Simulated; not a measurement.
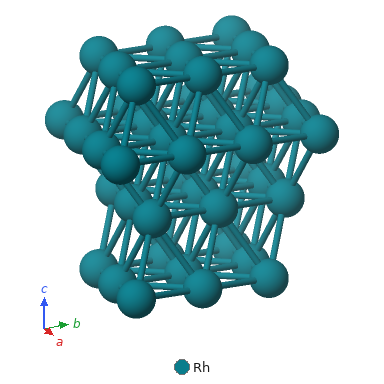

System: OH on a slab of content Rh. The picture shows the clean slab (repeated in the plane, vacuum cut away).

Structure:
```yaml
crystal:
  lattice:
    - [2.67290, 0.00000, 0.00000]
    - [-1.33640, 2.31480, 0.00000]
    - [0.00000, 0.00000, 23.54710]
  atoms:
    - { symbol: Rh, position: [0.66667, 0.33333, 0.36098] }
    - { symbol: Rh, position: [0.33333, 0.66667, 0.45366] }
    - { symbol: Rh, position: [0.00000, 0.00000, 0.54456] }
    - { symbol: Rh, position: [0.66667, 0.33333, 0.63579] }
```

Calculation: adsorption at several starting sites on a slab cut from the named crystal, one adsorbate a surface cell, the lower planes held, the adsorption energy counts from the clean slab and the free, spin-polarised adsorbate, negative where bound, plane waves with PAW datasets, Γ-centred k mesh. Level: PBEsol, no spin polarisation.

```json
{"setting": "crystal formula", "value": "Rh"}
{"setting": "crystal space group number", "value": "225"}
{"setting": "Miller index h", "value": "1"}
{"setting": "Miller index k", "value": "1"}
{"setting": "Miller index l", "value": "1"}
{"setting": "top plane", "value": "Rh"}
{"setting": "bottom plane", "value": "Rh"}
{"setting": "planes", "value": "4"}
{"setting": "surface cell", "value": "(1, 1)"}
{"setting": "slab thickness as cut", "value": "6.55 Å"}
{"setting": "vacuum", "value": "17 Å"}
{"setting": "surface area", "value": "6.187 Å²"}
{"setting": "wave cutoff", "value": "420 eV"}
{"setting": "k mesh", "value": "12×12×1"}
{"setting": "occupations", "value": "Gaussian"}
{"setting": "smearing width", "value": "0.1 eV"}
{"setting": "boundary", "value": "dipole corrected"}
{"setting": "adsorbate", "value": "OH"}
```

Sites are named by a rule of distances and placed in fractions of the cell vectors a and b; the slab's top layers relax too; key: 1 = top site at (0.67, 0.33); 2 = hollow site at (0.33, 0.67); 3 = bridge site at (0.17, 0.83).

What does the calculation give for the adsorption energy of each starting site?

The adsorbate slid sideways from no. 2 (by 0.7 Å). Among these starts the lowest is no. 1, at −3.077 eV; the next, no. 2, is 0.183 eV higher. In rising order: no. 1 (−3.077), no. 2 (−2.894), no. 3 (−2.894), in eV. The height over highest slab atom, in Å, is 1.914 for no. 1, 1.641 for no. 2 and 1.638 for no. 3. The lateral move, in Å, is 0.03 for no. 1, 0.71 for no. 2 and 0.07 for no. 3.

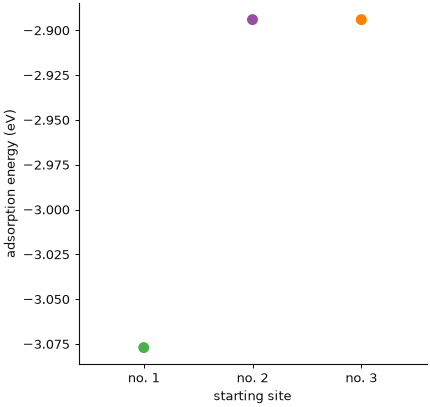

Limits of the calculation: no spin polarisation, a magnetic state may lie lower; xc potential rough in thin density.

Cost: 4 timed runs behind this (PBEsol relaxation; inputs of 4 to 6 atoms) needed 25 s to 6.9 min of wall time each, on 2 threads of Arm Neoverse V1 or Intel Xeon Platinum 8375C (Ice Lake). Launch command: `dft run input.yaml --threads 2 --pin off --max-ram 5120MiB --backend cpu --events-out ev --progress --plain --runs-dir out`. The hosts were shared with other jobs. The program was a development build.
